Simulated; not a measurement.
# Rh (Fm-3m): phonon-mediated transition temperature

Aim: the phonon-mediated transition temperature of Rh (Fm-3m) at ambient pressure, over a range of μ*. The cell shown first is a relaxed one, from steps not shown here.

Main program and level: unnamed code; DFT PBE, scalar-relativistic, plane waves, PseudoDojo norm-conserving pseudopotentials, in the first sound run; inputs show where later runs differ.

**1. The cell after earlier relaxation steps**

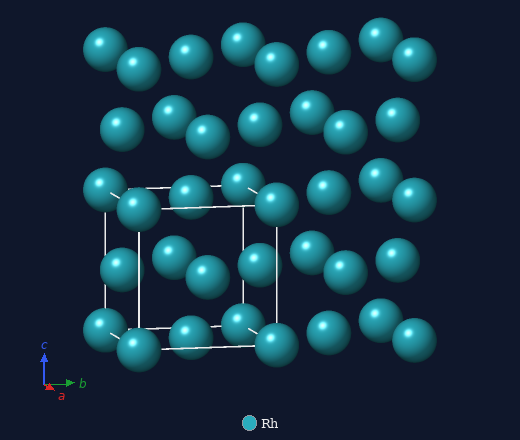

The cell as given, slightly off an axis (rhodium blue). 1×2×2 cells are drawn. This picture shows the conventional cell, with its axes. Some periodic images of atoms are drawn too.

Coordinates:

```cif
data_structure
_symmetry_space_group_name_H-M 'Fm-3m'
_symmetry_Int_Tables_number 225
_cell_length_a 3.8314
_cell_length_b 3.8314
_cell_length_c 3.8314
_cell_angle_alpha 90.000
_cell_angle_beta 90.000
_cell_angle_gamma 90.000
_cell_volume 56.24
loop_
_atom_site_label
_atom_site_type_symbol
_atom_site_symmetry_multiplicity
_atom_site_Wyckoff_symbol
_atom_site_fract_x
_atom_site_fract_y
_atom_site_fract_z
_atom_site_occupancy
Rh1 Rh 4 a 0.00000 0.00000 0.00000 1
```

**2. Electron–phonon run: PseudoDojo files**

The run that gives the couplings also evaluates McMillan's and Allen and Dynes's formulas and, where asked, the Eliashberg equations, over a range of μ*.

input.yaml

```yaml
crystal:
  lattice:
    - [0.0, 1.9156968496, 1.9156968496]
    - [1.9156968496, 0.0, 1.9156968496]
    - [1.9156968496, 1.9156968496, 0.0]
  atoms:
    - { symbol: Rh, position: [0.0, 0.0, 0.0] }
kpoints:
  mp_grid: { grid: [9, 9, 9] }
hamiltonian:
  xc: pbe
  pseudopotentials: { kind: nc, accuracy: standard }
scf:
  occupations: { method: methfessel_paxton, width: 0.2 }
output:
  eigenvalues: true
phonons:
  method: dfpt
  qmesh: [3, 3, 3]
  temperatures: { t_max: 1000, t_step: 50 }
  qpath:
    path:
      - [[0.0, 0.0, 0.0], [0.5, 0.0, 0.5], [0.625, 0.25, 0.625]]
      - [[0.375, 0.375, 0.75], [0.0, 0.0, 0.0], [0.5, 0.5, 0.5], [0.5, 0.25, 0.75], [0.5, 0.0, 0.5]]
    npoints: 10
  electrical_resistivity:
    mesh: [16, 16, 16]
    temperatures: [20.0, 50.0, 80.0, 100.0, 150.0, 200.0, 273.0, 300.0, 400.0, 500.0, 600.0, 800.0]
  superconductivity: { mesh: [16, 16, 16], eliashberg_equations: false }
```

The run is started by

```
> dft run input.yaml --threads 4 --pin off --max-ram 10240MiB --backend cpu --events-out ev --progress --plain --runs-dir out
```

Numbers of over 12 decimals in the logs are rounded to 6 here.

The log of the run:

```text
Engine: dft, x86_64-unknown-linux-gnu
Pseudopotentials: kind: nc
Pseudopotential: Rh, nc, valence charge 17, recommended cutoff 1197.300995 eV (normal), Rh.nc.paw (PseudoDojo's, or run here from an input of PseudoDojo's; its table is named by hamiltonian.pseudopotentials.accuracy)
Functional definition: PBE
  parameter kappa = 0.804
  parameter beta = 0.066725
  exchange = pbe_x(kappa = kappa, mu = beta*pi^2/3)
  correlation = pbe_c(beta = beta)
Crystal: 1 atoms, lattice volume = 14.061 Å³
Basis set: ecut = 1197.300995 eV, 1363 PW (Γ), exchange–correlation on 64×64×64 points (8 copies of the dense FFT grid, shifted against one another)
Bands: 13, of which v1, the nominal top of the filled ones, is band 9 counted from 1 (8 counted from 0)
Symmetry: 48 space group operations
k-points: 35 of 729
Non-local potential: Rh, projectors of the file, l = 0: 2, l = 1: 2, l = 2: 2
Initial density: superposition of atomic densities (chi_scale 0.1, normalization cell)
Initial wavefunctions: pseudopotential atomic-orbital guess
Functional: x = pbe(κ = 0.804, μ = 0.219515), c = pbe(β = 0.066725)
SCF iter   1: F=—  HF=-3192.074191 eV  |F-HF|=—  |Δ(HF+E_count)|=         —  Δρ=1.14e-1  dr2=1.65e0  ethr=3.10e-3  ⟨swp⟩=6.0  Hψ=2884  notcnv=0
preconditioner: auto → none  [insulator: Δε(μ)=0.149 eV  Ē_g=13.573 eV  σ=0.200 eV  W_gap=0.58  n_scr=0 (ndim 8)  ℏωp=29.7 eV  f_vac=0.000  D(μ)=0.45/eV (n_scr^D=0)  ε∞_Penn≈5.8]
SCF iter   2: F=—  HF=-3191.642325 eV  |F-HF|=—  |Δ(HF+E_count)|=   4.32e-1  S|Δr|=    0.00e0  Δρ=4.60e-2  dr2=1.49e-1  ethr=3.10e-3  ⟨swp⟩=3.0  Hψ=1323  notcnv=0  defer=2
SCF iter   3: F=—  HF=-3191.594622 eV  |F-HF|=—  |Δ(HF+E_count)|=   4.77e-2  S|Δr|=    0.00e0  Δρ=1.42e-2  dr2=7.99e-3  ethr=8.79e-4  ⟨swp⟩=2.1  Hψ=956  notcnv=0  defer=1
SCF iter   4: F=—  HF=-3191.593693 eV  |F-HF|=—  |Δ(HF+E_count)|=   9.29e-4  S|Δr|=    0.00e0  Δρ=1.64e-3  dr2=8.35e-5  ethr=4.70e-5  ⟨swp⟩=1.2  Hψ=494  notcnv=0  defer=1
SCF iter   5: F=—  HF=-3191.593689 eV  |F-HF|=—  |Δ(HF+E_count)|=   4.05e-6  S|Δr|=    0.00e0  Δρ=1.52e-4  dr2=8.29e-7  ethr=4.91e-7  ⟨swp⟩=2.5  Hψ=746  notcnv=0  defer=1
SCF iter   6: F=—  HF=-3191.593689 eV  |F-HF|=—  |Δ(HF+E_count)|=   8.60e-8  S|Δr|=    0.00e0  Δρ=2.96e-5  dr2=1.17e-8  ethr=4.87e-9  ⟨swp⟩=2.7  Hψ=844  notcnv=0  defer=1
SCF iter   7: F=—  HF=-3191.593689 eV  |F-HF|=—  |Δ(HF+E_count)|=   4.95e-9  S|Δr|=    0.00e0  Δρ=3.00e-6  dr2=3.28e-10  ethr=6.91e-11  ⟨swp⟩=2.5  Hψ=699  notcnv=0  defer=1
SCF iter   8: F=-3191.593689 eV  HF=-3191.593689 eV  |F-HF|=9.09e-13  |Δ(HF+E_count)|=  4.41e-11  S|Δr|=    0.00e0  Δρ=4.20e-7  dr2=4.90e-12  ethr=1.00e-12  ⟨swp⟩=9.5  Hψ=3081  notcnv=0
SCF 1 converged in 8 iterations: F = -3191.593689 eV  dr2 = 4.90e-12
NSCF: frozen V_eff on 35 k-points
NSCF: frozen V_eff on 75 k-points
DFPT response loops at q = (0, 0, 0) (fractional): preconditioner auto → Kerker (q_TF=auto, 2.816 Å⁻¹) (partly filled bands, converged f_vac=0.000); β = 1.00, the filter's whole step (`scf.mixing.beta` (0.50) is not read by the response loops under this deck's `scf.mixing.preconditioner`; to damp them name `kerker` or `kerker_dos`, under which they read `scf.mixing.beta`, and type it under 1.00, their step now; both keys bind the ground state too); Broyden in place of MSR1
NSCF: frozen V_eff on 810 k-points
DFPT response loops at q = (0, 0, 0.333333) (fractional): mixed as the last ones told, above
NSCF: frozen V_eff on 450 k-points
DFPT response loops at q = (0, 0.333333, 0.333333) (fractional): mixed as the last ones told, above
NSCF: frozen V_eff on 810 k-points
DFPT response loops at q = (0, 0.333333, -0.333333) (fractional): mixed as the last ones told, above
SCF iter   1: F=—  HF=-3192.074191 eV  |F-HF|=—  |Δ(HF+E_count)|=         —  Δρ=1.14e-1  dr2=1.65e0  ethr=3.10e-3  ⟨swp⟩=6.0  Hψ=2884  notcnv=0
SCF iter   2: F=—  HF=-3191.642325 eV  |F-HF|=—  |Δ(HF+E_count)|=   4.32e-1  S|Δr|=    0.00e0  Δρ=4.60e-2  dr2=1.49e-1  ethr=3.10e-3  ⟨swp⟩=3.0  Hψ=1323  notcnv=0  defer=2
SCF iter   3: F=—  HF=-3191.594622 eV  |F-HF|=—  |Δ(HF+E_count)|=   4.77e-2  S|Δr|=    0.00e0  Δρ=1.42e-2  dr2=7.99e-3  ethr=8.79e-4  ⟨swp⟩=2.1  Hψ=956  notcnv=0  defer=1
SCF iter   4: F=—  HF=-3191.593693 eV  |F-HF|=—  |Δ(HF+E_count)|=   9.29e-4  S|Δr|=    0.00e0  Δρ=1.64e-3  dr2=8.35e-5  ethr=4.70e-5  ⟨swp⟩=1.2  Hψ=494  notcnv=0  defer=1
SCF iter   5: F=—  HF=-3191.593689 eV  |F-HF|=—  |Δ(HF+E_count)|=   4.05e-6  S|Δr|=    0.00e0  Δρ=1.52e-4  dr2=8.29e-7  ethr=4.91e-7  ⟨swp⟩=2.5  Hψ=746  notcnv=0  defer=1
SCF iter   6: F=—  HF=-3191.593689 eV  |F-HF|=—  |Δ(HF+E_count)|=   8.60e-8  S|Δr|=    0.00e0  Δρ=2.96e-5  dr2=1.17e-8  ethr=4.87e-9  ⟨swp⟩=2.7  Hψ=844  notcnv=0  defer=1
SCF iter   7: F=—  HF=-3191.593689 eV  |F-HF|=—  |Δ(HF+E_count)|=   4.95e-9  S|Δr|=    0.00e0  Δρ=3.00e-6  dr2=3.28e-10  ethr=6.91e-11  ⟨swp⟩=2.5  Hψ=699  notcnv=0  defer=1
SCF iter   8: F=-3191.593689 eV  HF=-3191.593689 eV  |F-HF|=1.82e-12  |Δ(HF+E_count)|=  2.27e-11  S|Δr|=    0.00e0  Δρ=4.20e-7  dr2=4.88e-12  ethr=1.00e-12  ⟨swp⟩=4.0  Hψ=1454  notcnv=0
SCF 2 converged in 8 iterations: F = -3191.593689 eV  dr2 = 4.88e-12
NSCF: frozen V_eff on 35 k-points
NSCF: frozen V_eff on 72 k-points
[...]
SCF converged after 8 iterations
Stability not checked: this state was not tested for a lower state beside it, because cold or Methfessel-Paxton smearing, or corrected tetrahedra, fill the levels in a way that the test cannot read (fill_not_monotonic; see scf.lower_state_search)
Free energy (F): -3191.593689 eV
Harris-Foulkes:  -3191.593689 eV  (|F-HF|=9.09e-13)
Internal energy: -3191.596457 eV  (E = F + TS)
E sigma→0 (E₀):  -3191.594381 eV
Entropy (-TS):   0.002768 eV (2.768 meV/atom)
Fermi energy:    21.953093 eV
--- Per-component energies (eV) ---
  E_band       = -90.446891
  E_kinetic    = 1054.686251
  E_local      = -1959.397529  (includes V_loc(G=0)·N_el)
  E_nonlocal   = 194.488658
  E_hartree    = 523.190194
  E_xc         = -514.622543
  E_vxc        = -426.604653  (∫ρ·V_xc dr)
  E_ewald      = -2489.941488
  E_smearing   = 0.002768  (= −TS)
  E_closure    = -0.000000  (closes the sum)
  Σ components = -3191.593689   (vs F -3191.593689, Δ=0.00e0)
--- Band table (eV; the first three rows and the last of 35) ---
  k-point 0: bands = [... 5 lower, 19.0432, 19.0432, 19.0432, 21.0504, 21.0504, 38.2027, 43.4808, 43.4808]
  k-point 1: bands = [... 5 lower, 18.8569, 19.2148, 19.2148, 20.9683, 20.9683, 38.8169, 41.3047, 44.1418]
  k-point 2: bands = [... 5 lower, 18.7611, 19.4106, 19.4106, 21.0817, 21.0817, 37.8606, 39.7118, 45.7800]
[...]
273.00      4.6980e0             yes      4.6980e0      4.6980e0      4.6980e0        4.9120e0          4.5224e0
    300.00      5.2297e0             yes      5.2297e0      5.2297e0      5.2297e0        5.4625e0          5.0351e0
    400.00      7.1632e0             yes      7.1632e0      7.1632e0      7.1632e0        7.4714e0          6.9013e0
    500.00      9.0679e0              no      9.0679e0      9.0679e0      9.0679e0        9.4559e0          8.7426e0
    600.00      1.0962e1              no      1.0962e1      1.0962e1      1.0962e1        1.1433e1          1.0577e1
    800.00      1.4756e1              no      1.4756e1      1.4756e1      1.4756e1        1.5402e1          1.4260e1
  mean free path at 20 K (of a tensor a third of its trace): 94836 nm by what each carries, 80102 by the Fermi surface alone
  mean free path at 50 K (of a tensor a third of its trace): 429 nm by what each carries, 328 by the Fermi surface alone
  Hall coefficient in a weak field at 50 K (a third of the trace): 5.178e-11 m³/C (as a tensor it moves by 11.8 % between the two finest meshes); by each state's relaxation time: 5.122e-11 m³/C; by a constant relaxation time: 6.579e-11 m³/C
  mean free path at 80 K (of a tensor a third of its trace): 77.4 nm by what each carries, 61.2 by the Fermi surface alone
  Hall coefficient in a weak field at 80 K (a third of the trace): 6.456e-11 m³/C (as a tensor it moves by 10.6 % between the two finest meshes); by each state's relaxation time: 5.126e-11 m³/C; by a constant relaxation time: 6.615e-11 m³/C
  mean free path at 100 K (of a tensor a third of its trace): 42.8 nm by what each carries, 35.0 by the Fermi surface alone
  Hall coefficient in a weak field at 100 K (a third of the trace): 6.845e-11 m³/C (as a tensor it moves by 10.1 % between the two finest meshes); by each state's relaxation time: 5.048e-11 m³/C; by a constant relaxation time: 6.630e-11 m³/C
  mean free path at 150 K (of a tensor a third of its trace): 19.3 nm by what each carries, 16.6 by the Fermi surface alone
  Hall coefficient in a weak field at 150 K (a third of the trace): 7.048e-11 m³/C (as a tensor it moves by 9.4 % between the two finest meshes); by each state's relaxation time: 4.935e-11 m³/C; by a constant relaxation time: 6.643e-11 m³/C
  mean free path at 200 K (of a tensor a third of its trace): 12.7 nm by what each carries, 11.1 by the Fermi surface alone
  Hall coefficient in a weak field at 200 K (a third of the trace): 7.028e-11 m³/C (as a tensor it moves by 9.0 % between the two finest meshes); by each state's relaxation time: 4.894e-11 m³/C; by a constant relaxation time: 6.636e-11 m³/C
  mean free path at 273 K (of a tensor a third of its trace): 8.63 nm by what each carries, 7.59 by the Fermi surface alone
  Hall coefficient in a weak field at 273 K (a third of the trace): 6.977e-11 m³/C (as a tensor it moves by 8.7 % between the two finest meshes); by each state's relaxation time: 4.858e-11 m³/C; by a constant relaxation time: 6.601e-11 m³/C
  mean free path at 300 K (of a tensor a third of its trace): 7.75 nm by what each carries, 6.82 by the Fermi surface alone
  Hall coefficient in a weak field at 300 K (a third of the trace): 6.957e-11 m³/C (as a tensor it moves by 8.6 % between the two finest meshes); by each state's relaxation time: 4.845e-11 m³/C; by a constant relaxation time: 6.582e-11 m³/C
  mean free path at 400 K (of a tensor a third of its trace): 5.65 nm by what each carries, 4.98 by the Fermi surface alone
  Hall coefficient in a weak field at 400 K (a third of the trace): 6.874e-11 m³/C (as a tensor it moves by 8.5 % between the two finest meshes); by each state's relaxation time: 4.788e-11 m³/C; by a constant relaxation time: 6.489e-11 m³/C
  mean free path at 500 K (of a tensor a third of its trace): 4.46 nm by what each carries, 3.93 by the Fermi surface alone
  Hall coefficient in a weak field at 500 K (a third of the trace): 6.782e-11 m³/C (as a tensor it moves by 8.6 % between the two finest meshes); by each state's relaxation time: 4.724e-11 m³/C; by a constant relaxation time: 6.365e-11 m³/C
  mean free path at 600 K (of a tensor a third of its trace): 3.69 nm by what each carries, 3.25 by the Fermi surface alone
  Hall coefficient in a weak field at 600 K (a third of the trace): 6.689e-11 m³/C (as a tensor it moves by 8.8 % between the two finest meshes); by each state's relaxation time: 4.660e-11 m³/C; by a constant relaxation time: 6.221e-11 m³/C
  mean free path at 800 K (of a tensor a third of its trace): 2.75 nm by what each carries, 2.42 by the Fermi surface alone
  Hall coefficient in a weak field at 800 K (a third of the trace): 6.525e-11 m³/C (as a tensor it moves by 9.6 % between the two finest meshes); by each state's relaxation time: 4.551e-11 m³/C; by a constant relaxation time: 5.909e-11 m³/C
  the resistivity times a path that all electrons share, by the Fermi surface of the deck's mesh alone (a third of the trace): 3.564e-16 Ω·m²
  not converged in the mesh (λ; λ_tr; the resistivity at 20 K by 10.22 %; the resistivity at 50 K by 2.13 %; the resistivity at 500 K by 2.14 %; the resistivity at 600 K by 2.51 %; the resistivity at 800 K by 3.34 %): between neighbouring meshes, the two finest first, λ moves by 8.60 % and 53.05 %, λ_tr by 11.01 % and 45.15 % and the resistivity by up to 10.22 % and 97.99 %; an estimate, no bound, puts it up to 7.4e-7 % above the Boltzmann equation's exact value after up to 7 iterations (at most 30 are made, fewer where the estimate is under 1.0e-6 % of each spin channel's own resistivity)
  vibrations of 27 cells: unjudged by the run; compare a larger repeat
  the changes of the potential over all sites missed a rigid shift's by 0.00 % (the site terms' by 0.00 %)
  at the force constants' own smearing the fine mesh and the k-points of their solves give squared frequencies that differ by 9.5 % of the larger at the most, at (0, 0.3333, -0.3333)
--- Superconductivity: potentials and phonons of a 3×3×3 supercell ---
  pairing by harmonic phonons, in the closed forms alone; spin fluctuations are left out, and so is spin–orbit coupling
           mesh         λ    ħω_log (meV)  μ* declared at (meV)
       16×16×16    0.3724          21.039               21.686
          8×8×8    0.4044          20.985               21.614
          4×4×4    0.1899          21.410               22.432
  λ by the species' shares of the modes' patterns: Rh 0.3724
  transition temperature on the deck's mesh (K), isotropic and anisotropic, restricted to the Fermi surface (FSR) and over the full bandwidth (FBW), and the last with the density of states resolved in a narrower window:
        μ*   McMillan   Allen–Dynes      iso. FSR      iso. FBW    aniso. FSR    aniso. FBW  narrow window
      0.08      1.111         1.126             -             -             -             -              -
      0.10      0.664         0.672             -             -             -             -              -
      0.12      0.355         0.359             -             -             -             -              -
      0.13      0.245         0.248             -             -             -             -              -
      0.14      0.162         0.164             -             -             -             -              -
      0.16      0.060         0.060             -             -             -             -              -
      0.20      0.002         0.003             -             -             -             -              -
  not judged without the Eliashberg equations: between neighbouring meshes, the two finest first, λ moves by 8.60 % and 53.05 %
  vibrations of 27 cells: unjudged by the run; compare a larger repeat
  the changes of the potential over all sites missed a rigid shift's by 0.00 % (the site terms' by 0.00 %)
  at the force constants' own smearing the fine mesh and the k-points of their solves give squared frequencies that differ by 9.5 % of the larger at the most, at (0, 0.3333, -0.3333)
```

Wall time 61 s (4 threads of AMD EPYC 9R14 (Zen 4), shared host); peak memory 1.5 GiB; 3.8 min of CPU time.

This step gave:

| Quantity | Value |
| --- | --- |
| volume per atom | 14.06 Å³ |
| metallic on mesh | yes |
| gap on the k-mesh | 0 eV |
| zero point energy | 0.03013 eV/cell |
| share of imaginary modes in the plain interpolation between solved wavevectors | 0 |
| highest frequency, solved or plainly interpolated | 244.4 cm⁻¹ |
| Debye temperature (second moment) | 309 K |
| resistivity at 300 K | 5.23 μΩ cm |
| coupling constant λ | 0.3724 |
| density of states at the Fermi level | 0.6613 states/eV a spin and cell |
| log mean phonon energy ħω_log | 21.04 meV |
| transport coupling constant λ_tr | 0.4113, 0.4113, 0.4113 (xx, yy, zz) |
| Drude plasma energy | 9.268, 9.268, 9.268 eV (xx, yy, zz) |
| resistivity times mean free path | 3.564, 3.564, 3.564 × 10⁻¹⁶ Ω m² (xx, yy, zz) |
| second-moment phonon energy ħω₂ | 21.69 meV |
| coupling λ by branch | 0.135, 0.134, 0.103 (branches by rank of frequency) |

Transition temperatures:

| μ* | McMillan Tc (K) | Allen–Dynes Tc (K) |
| --- | --- | --- |
| 0.08 | 1.11 | 1.13 |
| 0.1 | 0.664 | 0.672 |
| 0.12 | 0.355 | 0.359 |
| 0.13 | 0.245 | 0.248 |
| 0.14 | 0.162 | 0.164 |
| 0.16 | 0.0597 | 0.0602 |
| 0.2 | 0.0025 | 0.00252 |

(Continued in part 2 of 2.)

[Logs are printed without paths, hosts, clocks, repeated set-up lines and the standing remarks that a program may print on its own settings, such as how far it seeks lower states.]

[Hosts, paths, dates, database ids (printed as entryN), source tags and the programs' standing remarks are cut or masked in the printed files.]
